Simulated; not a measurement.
# From PBE to G0W0: CdS (Greenockite)

How far does one-shot GW move the PBE gap of CdS (Greenockite)?

Method: PBE, then G0W0 on it, plane waves, PAW.

**What was measured.**

- Gap 2.44 eV: direct optical gap from Tauc plot of (alpha h nu)^2; UV-Vis diffuse reflectance, Tauc plot; powder (hydrothermally grown snowflake-like CdS powder, without cocatalyst) (“Electric double layer-mediated polarization field for optimizing photogenerated carrier dynamics and thermodynamics”, 2023, pmc:10275871).

- Gap 2.5809 ± 0.0002 eV: A gap, Gamma7c-Gamma9v, natural isotopic composition; exciton reflectance; bulk crystal (natural CdS) (quoted in “Isotope dependence of band-gap energy”, 2008, arxiv:0807.2152).

- Gap 2.5963 ± 0.0002 eV: B gap, Gamma7c-Gamma7v, natural isotopic composition; exciton reflectance; bulk crystal (natural CdS) (quoted in “Isotope dependence of band-gap energy”, 2008, arxiv:0807.2152).

### 1. Starting point

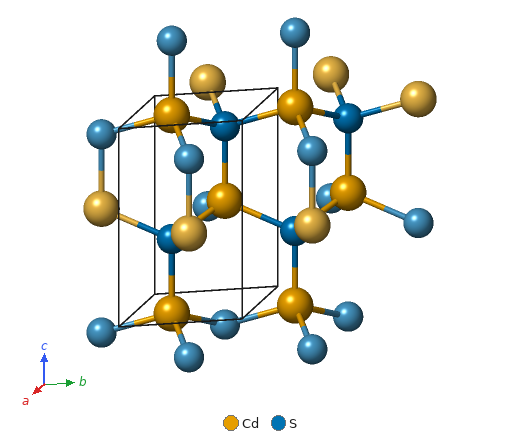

The starting structure, seen slightly off an axis (cadmium orange, sulfur blue). 1×2×1 cells are drawn. Some periodic images of atoms are drawn too.

Coordinates:

```cif
data_structure
_symmetry_space_group_name_H-M 'P6_3mc'
_symmetry_Int_Tables_number 186
_cell_length_a 4.1370
_cell_length_b 4.1370
_cell_length_c 6.7144
_cell_angle_alpha 90.000
_cell_angle_beta 90.000
_cell_angle_gamma 120.000
_cell_volume 99.52
loop_
_atom_site_label
_atom_site_type_symbol
_atom_site_symmetry_multiplicity
_atom_site_Wyckoff_symbol
_atom_site_fract_x
_atom_site_fract_y
_atom_site_fract_z
_atom_site_occupancy
Cd1 Cd 2 b 0.66667 0.33333 0.00000 1
S1 S 2 b 0.66667 0.33333 0.37500 1
```

The cell and positions come from the Crystallography Open Database and are kept as given unless a step says otherwise. The default PAW set here is soft_2. Its files were made with PBE.

### 2. Bands along the symmetry lines

The cheap functional maps the bands first; the places of the edges decide which points the dearer methods must see.

This step: DFT, PBE, plane waves, PAW.

Contents of input.yaml:

```yaml
crystal:
  lattice:
    - [4.137, 0.0, 0.0]
    - [-2.0685, 3.5827470955, 0.0]
    - [0.0, 0.0, 6.7144]
  atoms:
    - { symbol: Cd, position: [0.6666666667, 0.3333333333, 0.0] }
    - { symbol: Cd, position: [0.3333333333, 0.6666666667, 0.5] }
    - { symbol: S, position: [0.6666666667, 0.3333333333, 0.375] }
    - { symbol: S, position: [0.3333333333, 0.6666666667, 0.875] }
kpoints:
  mp_grid: { grid: [6, 6, 4] }
  band_path:
    path:
      - [[0.0, 0.0, 0.0], [0.5, 0.0, 0.0], [0.33333333, 0.33333333, 0.0], [0.0, 0.0, 0.0], [0.0, 0.0, 0.5], [0.5, 0.0, 0.5], [0.33333333, 0.33333333, 0.5], [0.0, 0.0, 0.5]]
      - [[0.5, 0.0, 0.5], [0.5, 0.0, 0.0]]
      - [[0.33333333, 0.33333333, 0.5], [0.33333333, 0.33333333, 0.0]]
    npoints: 10
hamiltonian:
  xc: pbe
scf:
  occupations: { method: fermi_dirac, width: 0.02 }
  n_extra_bands: 5
output:
  eigenvalues: true
  write_density: true
  write_potential: true
  elf: true
  volumetric_format: npy
```

Run with:

```
$ dft run input.yaml --threads 3 --pin off --max-ram 92160MiB --backend cuda --events-out ev --progress --plain --runs-dir out --devices 1 --max-vram 13GiB
```

Numbers of over 12 decimals in the logs are rounded to 6 here.

Output:

```text
scf.n_extra_bands = 5 over 26 filled bands (N_el = 52.0): the run solves 31 bands
GPUs: using 1 of 1 available (devices: 1).
Engine: dft, x86_64-unknown-linux-gnu
Pseudopotentials: kind: paw
Pseudopotential: Cd, paw, valence charge 20, recommended cutoff 420 eV (normal), Cd.paw
Pseudopotential: S, paw, valence charge 6, recommended cutoff 420 eV (normal), S.paw
Functional definition: PBE
  parameter kappa = 0.804
  parameter beta = 0.066725
  exchange = pbe_x(kappa = kappa, mu = beta*pi^2/3)
  correlation = pbe_c(beta = beta)
device memory: the entry about to start is reckoned to put 1.3 GiB on a device that reports 36.4 GiB free (of which the cap on the GPU budget leaves the run 13.0 GiB)
GPU FFT provider: cuFFT
GPU libraries: cuBLAS 13.8.2, cuFFT 12.4.0, cuSOLVER 12.3.4
Crystal: 4 atoms, lattice volume = 99.520 Å³
Basis set: ecut = 420 eV, 1943 PW (Γ)
Bands: 31, of which v1, the nominal top of the filled ones, is band 26 counted from 1 (25 counted from 0)
Symmetry: 12 space group operations
Space group: P63mc (ITA 186), of the structure as read, at distance tolerance 4.6e-5 Å
k-points: 21 of 144 (time reversal used)
Non-local potential: Cd, projectors of the file, l = 0: 3, l = 1: 2, l = 2: 2, l = 3: 1
Non-local potential: S, projectors of the file, l = 0: 2, l = 1: 2, l = 2: 2
PAW form: soft (Blöchl's): semilocal exchange-correlation on the pseudo side does not see the compensation charge
PAW one-centre angular grid: Cd, 590 points (default); XC on 64 Gauss nodes
PAW one-centre angular grid: S, 110 points (default); XC on 64 Gauss nodes
Initial density: superposition of atomic densities (neutral atoms: chi_scale 0, normalization atom), corrected by the library's trained network
Initial wavefunctions: pseudopotential atomic-orbital guess
GPU buffer pool allocated for 40500 grid points (all kernels)
GPU transforms: local potential and band sums: pruned to the plane-wave sphere, on 27×27×45
Functional: x = pbe(κ = 0.804, μ = 0.219515), c = pbe(β = 0.066725)
SCF iter   1: F=—  HF=-18315.619153 eV  |F-HF|=—  |Δ(HF+E_count)|=         —  Δρ=6.01e-4  dr2=4.17e-4  ethr=1.77e-3  ⟨swp⟩=6.2  Hψ=2601  notcnv=0
preconditioner: auto → Resta (q_TF=auto, 2.449 Å⁻¹)  ε∞=4.9  [insulator: Δε(μ)=1.213 eV  Ē_g=11.318 eV  σ=0.020 eV  W_gap=1.00  n_scr=22 (ndim 8)  ℏωp=22.3 eV  f_vac=0.127  D(μ)=0.00/eV (n_scr^D=0)  ε∞_Penn≈4.9]
SCF iter   2: F=—  HF=-18315.620566 eV  |F-HF|=—  |Δ(HF+E_count)|=   1.41e-3  Δρ=2.84e-4  dr2=8.86e-5  ethr=8.01e-7  ⟨swp⟩=2.8  Hψ=1440  notcnv=0  defer=12
SCF iter   3: F=—  HF=-18315.621946 eV  |F-HF|=—  |Δ(HF+E_count)|=   1.38e-3  Δρ=1.08e-4  dr2=9.82e-6  ethr=1.70e-7  ⟨swp⟩=2.0  Hψ=1008  notcnv=0  defer=12
SCF iter   4: F=—  HF=-18315.621969 eV  |F-HF|=—  |Δ(HF+E_count)|=   2.24e-5  Δρ=3.97e-5  dr2=1.54e-6  ethr=1.89e-8  ⟨swp⟩=2.0  Hψ=1008  notcnv=0  defer=12
iter 5 did not close the SCF: its close was put off for the readings that it lacked (scf_convergence_deferred on its scf_iter line)
SCF iter   5: F=-18315.621972 eV  HF=-18315.621972 eV  |F-HF|=1.46e-7  |Δ(HF+E_count)|=   3.18e-6  Δρ=8.55e-6  dr2=9.61e-8  ethr=2.96e-9  ⟨swp⟩=2.0  Hψ=1008  notcnv=0  defer=12
SCF iter   6: F=-18315.621972 eV  HF=-18315.621972 eV  |F-HF|=8.70e-9  |Δ(HF+E_count)|=   1.58e-7  Δρ=2.52e-6  dr2=8.89e-9  ethr=1.85e-10  ⟨swp⟩=5.0  Hψ=2342  notcnv=0
SCF 1 converged in 6 iterations: F = -18315.621972 eV  dr2 = 8.89e-9
  greatest PAW one-centre occupation: 1.000 electrons in one spin orbital (limit 2), on the Cd atom at site 1 (counted from 0), in its partial waves of l = 0
device memory: the entry about to start is reckoned to put 1.5 GiB on a device that reports 36.3 GiB free (of which the cap on the GPU budget leaves the run 13.0 GiB)
NSCF: frozen V_eff on 93 k-points
SCF converged after 6 iterations
Free energy (F): -18315.621972 eV
Harris-Foulkes:  -18315.621972 eV  (|F-HF|=8.70e-9)
Internal energy: -18315.621972 eV  (E = F + TS)
E sigma→0 (E₀):  -18315.621972 eV
Fermi energy:    7.483841 eV
--- Per-component energies (eV) ---
  E_band       = -1014.929642
  E_kinetic    = 1223.982297
  E_local      = -8043.200594  (includes V_loc(G=0)·N_el)
  E_nonlocal   = 124.335145
  E_hartree    = 3694.470490
  E_xc         = -547.926912
  E_vxc        = -618.414213  (∫ρ·V_xc dr)
  E_paw        = -9367.586644  (= ΣΔE_a)
  E_vpaw       = -1090.578297  (= ΣTr[D̂ρ^β])
  E_aug_tail   = 0.000032  (compensation charges beyond the density's cutoff)
  E_ewald      = -5399.695785
  E_smearing   = -0.000000  (= −TS)
  E_closure    = -0.000000  (closes the sum)
  Σ components = -18315.621972   (vs F -18315.621972, Δ=0.00e0)
--- Band table (eV; the first three rows and the last of 21) ---
  k-point 0: bands = [... 22 lower, 6.0976, 6.8235, 6.8671, 6.8671, 8.0855, 9.6692, 13.3244, 13.3244, ... 1 higher]
  k-point 1: bands = [... 22 lower, 6.2037, 6.2037, 6.7472, 6.7472, 8.9710, 9.7438, 13.1713, 13.3938, ... 1 higher]
  k-point 2: bands = [... 22 lower, 6.4686, 6.4686, 6.4686, 6.4686, 9.7289, 9.7289, 13.0502, 13.0502, ... 1 higher]
  k-point 20: bands = [... 22 lower, 4.4530, 4.4530, 5.7460, 5.7460, 11.2759, 11.2759, 12.9577, 12.9577, ... 1 higher]
```

Run time: 5.2 s. Hardware: 1 × NVIDIA H100 80GB HBM3 (shared by 6 runs) with 3 threads of AMD EPYC 7R13 (Zen 3), shared host; peak memory 0.93 GiB.

This step gave:

```yaml
filled_bands: 26
gap: 1.218 eV
valence_top_at: Γ
conduction_bottom_at: Γ
least_direct_gap: 1.218 eV
```

The gap is direct, at Γ.

Electronic bands along the path, in eV, zero at the top of the highest nominally filled band:

```tsv
point	band 23	band 24	band 25	band 26	band 27	band 28	band 29	band 30
Γ	-0.77	-0.04	0.00	0.00	1.22	2.80	6.46	6.46
M	-2.65	-1.88	-1.30	-0.74	3.72	3.89	5.11	6.41
K	-3.09	-1.86	-1.86	-1.62	4.63	5.11	5.11	7.16
Γ	-0.77	-0.04	0.00	0.00	1.22	2.80	6.46	6.46
A	-0.40	-0.40	-0.40	-0.40	2.86	2.86	6.18	6.18
L	-1.34	-1.34	-1.33	-1.33	3.49	3.49	5.39	5.39
H	-2.41	-2.41	-1.12	-1.12	4.41	4.41	6.09	6.09
A	-0.40	-0.40	-0.40	-0.40	2.86	2.86	6.18	6.18
jump to L	-1.34	-1.34	-1.33	-1.33	3.49	3.49	5.39	5.39
M	-2.65	-1.88	-1.30	-0.74	3.72	3.89	5.11	6.41
jump to H	-2.41	-2.41	-1.12	-1.12	4.41	4.41	6.09	6.09
K	-3.09	-1.86	-1.86	-1.62	4.63	5.11	5.11	7.16
```

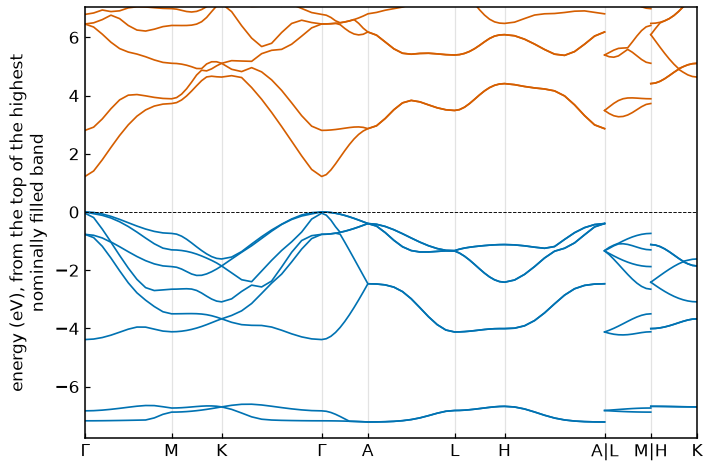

Electronic bands along the path; lines of filled and empty bands in two colours.

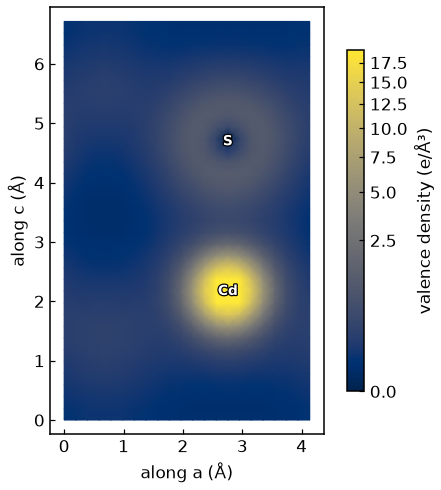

Valence density in the ac plane at fractional y = 0.333, with atoms of Cd and S within 0.2 Å of it. It is the smooth field of the valence electrons, not physical close to the nuclei. The map starts off the cell's origin, so that atoms lie inside it. The colour scale is stretched toward low values.

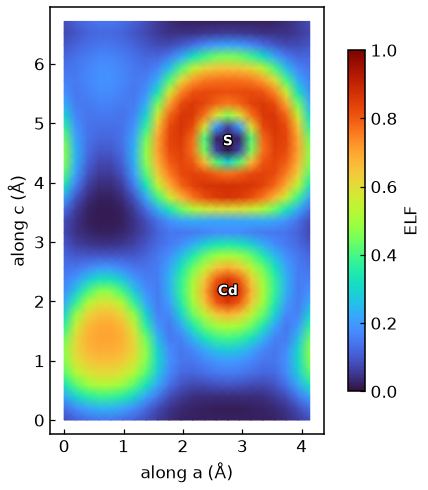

ELF in the ac plane at fractional y = 0.333, with atoms of Cd and S within 0.2 Å of it. It is the smooth field of the valence electrons, not physical close to the nuclei. The map starts off the cell's origin, so that atoms lie inside it.

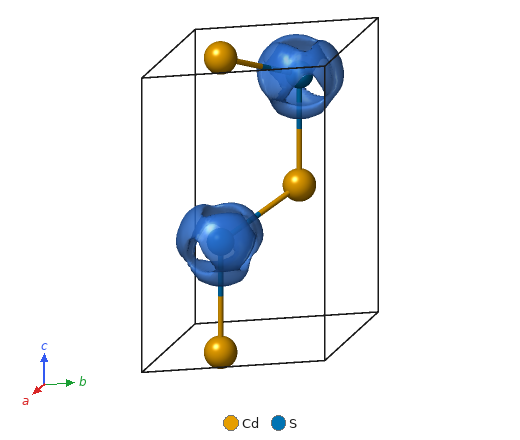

Surface of ELF = 0.84.

### 3. G0W0 on the 6×6×2 mesh

Now the one-shot GW correction: screening in the RPA, then the self-energy of the levels asked for.

This step: G0W0 on PBE, plane waves, PAW.

input.yaml, the sections that differ from step 2:

```yaml
kpoints:
  mp_grid: { grid: [6, 6, 2] }
scf:
  occupations: { method: fixed }
gw:
  n_empty_bands: 639
  ecut_chi: 200.0
  qp_bands: [v2, c2]
  qp_kpoints: band_edges
  screening: { model: contour_deformation }
# crystal, hamiltonian: as in step 2
# output: removed
```

Output:

```text
GPUs: using 1 of 1 available (devices: 1).
[...]
GPU FFT provider: cuFFT
GPU libraries: cuBLAS 13.8.2, cuFFT 12.4.0, cuSOLVER 12.3.4
Crystal: 4 atoms, lattice volume = 99.520 Å³
Basis set: ecut = 420 eV, 1943 PW (Γ)
Bands: 32, of which v1, the nominal top of the filled ones, is band 26 counted from 1 (25 counted from 0)
Symmetry: 12 space group operations
[...]
k-points: 14 of 72
[...]
GPU buffer pool allocated for 40500 grid points (all kernels)
[...]
SCF iter   1: F=—  HF=-18315.619712 eV  |F-HF|=—  |Δ(HF+E_count)|=         —  Δρ=6.08e-4  dr2=4.38e-4  ethr=1.77e-3  ⟨swp⟩=4.0  Hψ=1522  notcnv=0  defer=54
[...]
SCF iter   6: F=-18315.621335 eV  HF=-18315.621335 eV  |F-HF|=7.94e-9  |Δ(HF+E_count)|=   1.67e-7  Δρ=2.03e-6  dr2=5.39e-9  ethr=1.76e-10  ⟨swp⟩=7.3  Hψ=2045  notcnv=0
SCF 1 converged in 6 iterations: F = -18315.621335 eV  dr2 = 5.39e-9
[...]
NSCF: frozen V_eff on 14 k-points, pencils in batches of 32, up to order 128
the band table was solved once the SCF had ended and its energy, with any forces and stress, was formed, with the checks that follow a solve (1681 applications of the Hamiltonian). They found nothing against the state; the energy, forces and stress were not computed again (output.eigenvalues in the input reference)
[...]
NSCF: frozen V_eff on 14 k-points
G₀W₀ screening: q 1/14
[... further progress lines ...]
SCF converged after 6 iterations
Free energy (F): -18315.621335 eV
[...]
Internal energy: -18315.621335 eV  (E = F + TS)
E sigma→0 (E₀):  -18315.621335 eV
Fermi energy:    6.866229 eV
[...]
--- Band table (eV; the first three rows and the last of 14) ---
  k-point 0: bands = [... 22 lower, 6.0969, 6.8244, 6.8662, 6.8662, 8.0854, 9.6690, 13.3240, 13.3240, ... 2 higher]
  k-point 1: bands = [... 22 lower, 6.4678, 6.4678, 6.4678, 6.4678, 9.7287, 9.7287, 13.0507, 13.0507, ... 2 higher]
  k-point 2: bands = [... 22 lower, 5.6736, 5.7824, 6.6202, 6.6820, 9.2237, 10.5252, 12.6143, 13.6757, ... 2 higher]
  k-point 13: bands = [... 22 lower, 4.4524, 4.4524, 5.7464, 5.7464, 11.2761, 11.2761, 12.9576, 12.9576, ... 2 higher]
--- G₀W₀: contour deformation, 7 samples at zero and on the imaginary axis and 1 off it, 72 q-points, 639 empty bands' worth ---
  eigenvalues of the whole cell's RPA ε∞ on this k-mesh (on a slab, of 1 + 4πα/V) = 6.9741, 6.9741, 7.1301; static W/v taken at q = 0 is 0.141615
  bands read: the sum over 665 bands ends inside a degenerate multiplet in 8 slots, whose members it reads at an even weight; the widest, k=1: bands 663 to 666 (counted from 1) at 3/4 each
  gw.qp_kpoints: band_edges: 9 of 14 stored k-points solved, in 1 pass; an edge of the gap read off the rows below is read off those points alone
    valence top: of the k-points left out ik 8 came nearest to being solved in a further pass, in band 26 (counted from 1, as in the quasiparticle table): it holds the edge there only if its correction is more favourable than any solved in that band by at least 0.619 eV; those differ by 0.094 eV
    conduction bottom: of the k-points left out ik 8 came nearest to being solved in a further pass, in band 27 (counted from 1, as in the quasiparticle table): it holds the edge there only if its correction is more favourable than any solved in that band by at least 2.199 eV; those differ by 0.254 eV
    ik  band        ε_KS         Σx   Σc(E_QP)       V_xc       Z   E_QP_lin       E_QP  E_QP is
     0    25      6.8662   -20.8228     1.9947   -18.0644  0.7436     6.0757     6.1025  root
     0    26      6.8662   -20.8228     1.9947   -18.0644  0.7436     6.0757     6.1025  root
     0    27      8.0854    -8.7159    -3.7019   -12.4553  0.7849     8.1230     8.1229  root
     0    28      9.6690    -8.1983    -4.0503   -12.4422  0.7821     9.8637     9.8626  root
     1    25      6.4678   -20.2923     2.1385   -17.3517  0.7411     5.6339     5.6657  root
     1    26      6.4678   -20.2923     2.1385   -17.3517  0.7411     5.6339     5.6657  root
     1    27      9.7287    -8.7118    -3.9961   -12.8607  0.7759     9.8821     9.8815  root
     1    28      9.7287    -8.7118    -3.9961   -12.8607  0.7759     9.8821     9.8815  root
     2    25      6.6202   -20.4944     2.1546   -17.5392  0.7410     5.7877     5.8196  root
     2    26      6.6820   -20.5828     2.0672   -17.7334  0.7422     5.8706     5.8999  root
     2    27      9.2237    -9.7428    -3.6785   -13.4959  0.7719     9.2985     9.2983  root
     2    28     10.5252    -8.6684    -4.2214   -13.1394  0.7712    10.7767    10.7748  root
     3    25      6.2110   -19.9388     2.2124   -16.9069  0.7391     5.3566     5.3914  root
     3    26      6.2110   -19.9388     2.2124   -16.9069  0.7391     5.3566     5.3914  root
     3    27     10.4700    -8.9908    -4.1976   -13.3894  0.7665    10.6723    10.6711  root
     3    28     10.4700    -8.9908    -4.1976   -13.3894  0.7665    10.6723    10.6711  root
     4    25      6.0391   -19.6258     2.2717   -16.5180  0.7379     5.1651     5.2030  root
     4    26      6.3104   -20.0702     2.2017   -17.0547  0.7389     5.4623     5.4966  root
     4    27     10.3096    -8.8506    -4.1796   -13.2319  0.7675    10.5123    10.5113  root
     4    28     10.8728    -7.8668    -4.1447   -12.2391  0.7776    11.1021    11.1005  root
     5    25      5.7437   -19.3031     2.3522   -16.1025  0.7344     4.8550     4.8953  root
     5    26      5.7437   -19.3031     2.3522   -16.1025  0.7344     4.8550     4.8953  root
     5    27     10.5811    -7.8488    -4.1061   -12.1278  0.7767    10.7549    10.7540  root
     5    28     10.5811    -7.8488    -4.1061   -12.1278  0.7767    10.7549    10.7540  root
     6    25      5.5650   -19.0465     2.3983   -15.7840  0.7346     4.6575     4.7008  root
     6    26      6.1280   -19.7944     2.2577   -16.7094  0.7373     5.2646     5.3008  root
     6    27     10.5913    -8.5435    -4.2675   -13.0564  0.7700    10.8386    10.8367  root
     6    28     10.7541    -7.7542    -4.0242   -11.9697  0.7812    10.9464    10.9453  root
     7    25      5.5382   -19.1707     2.4261   -15.8871  0.7319     4.6384     4.6809  root
     7    26      5.5382   -19.1707     2.4261   -15.8871  0.7319     4.6384     4.6809  root
     7    27     10.3530    -7.6581    -4.0037   -11.8121  0.7818    10.5040    10.5033  root
     7    28     10.3530    -7.6581    -4.0037   -11.8121  0.7818    10.5040    10.5033  root
    13    25      5.7464   -19.2572     2.3765   -16.0294  0.7333     4.8544     4.8952  root
    13    26      5.7464   -19.2572     2.3765   -16.0294  0.7333     4.8544     4.8952  root
    13    27     11.2761    -8.3301    -4.4016   -13.0227  0.7692    11.5700    11.5671  root
    13    28     11.2761    -8.3301    -4.4016   -13.0227  0.7692    11.5700    11.5671  root
```

Run time: 48 s. Hardware: 1 × NVIDIA H100 80GB HBM3 (shared by 6 runs) with 3 threads; peak memory 2.3 GiB; 80 s of CPU time.

This step gave:

```yaml
bands_summed: 665
rpa_eps_infinity_on_this_mesh_eigenvalues: 6.974, 6.974, 7.130
plane_waves_in_the_screening_matrix: 627
q_points_in_the_mesh: 72
g0w0_gap_on_the_mesh: 2.020 eV
k_of_the_valence_top: 0, 0, 0
k_of_the_conduction_bottom: 0, 0, 0
starting_gap_on_the_mesh: 1.219 eV
z_at_the_valence_top: 0.7436
z_at_the_conduction_bottom: 0.7849
least_direct_g0w0_gap_on_the_computed_points: 2.020 eV
```

The gap on the mesh goes from 1.22 eV to 2.02 eV, a correction of +0.80 eV. Between the two edge states, bare exchange in place of the xc potential would open the gap by 6.50 eV, and correlation takes back 5.70 eV.

Limits: finite bands, cutoff and mesh; no spin-orbit coupling; coarse k mesh. v1 is the top filled band, c1 the lowest empty one. Levels before and after the correction, in eV, zero at the valence-band top of each column:

```tsv
	conduction bottom	valence top
Kohn-Sham	1.22	0.00
G0W0	2.02	0.00
```

```tsv
	level	occupation	energy (eV)
Kohn-Sham	Γ v2-v1	2	0.000
Kohn-Sham	Γ c1	0	1.219
Kohn-Sham	Γ c2	0	2.803
G0W0	Γ v2-v1	2	0.000
G0W0	Γ c1	0	2.020
G0W0	Γ c2	0	3.760
```

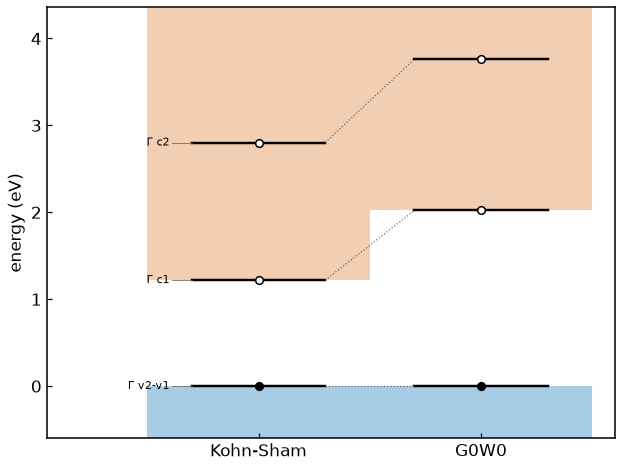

Levels before and after the correction. Shaded: valence and conduction bands. Filled marks are occupied levels, open marks empty ones.

The parts of the quasiparticle energy at the two band edges (eV; QP = start + Σx + Σc − Vxc):

```tsv
run	edge	start	Σx	Σc	Vxc	Z	QP
G0W0	valence top	6.87	-20.82	1.99	-18.06	0.74	6.10
G0W0	conduction bottom	8.09	-8.72	-3.70	-12.46	0.78	8.12
```

(Continued in part 2 of 2.)

[Paths, hosts, dates, memory and timing lines, banners, echoed tables and standing remarks are left out of the program output.]

[Logs are printed without paths, hosts, clocks, repeated set-up lines and the standing remarks that a program may print on its own settings, such as how far it seeks lower states.]

[Runs of the session that timed out or met a known fault of the program may be left out.]

[Cells called generated may have been cut or substituted from an entry of the Crystallography Open Database or the Materials Project.]

[Hosts, paths, dates, database ids (printed as entryN), source tags and the programs' standing remarks are cut or masked in the printed files.]
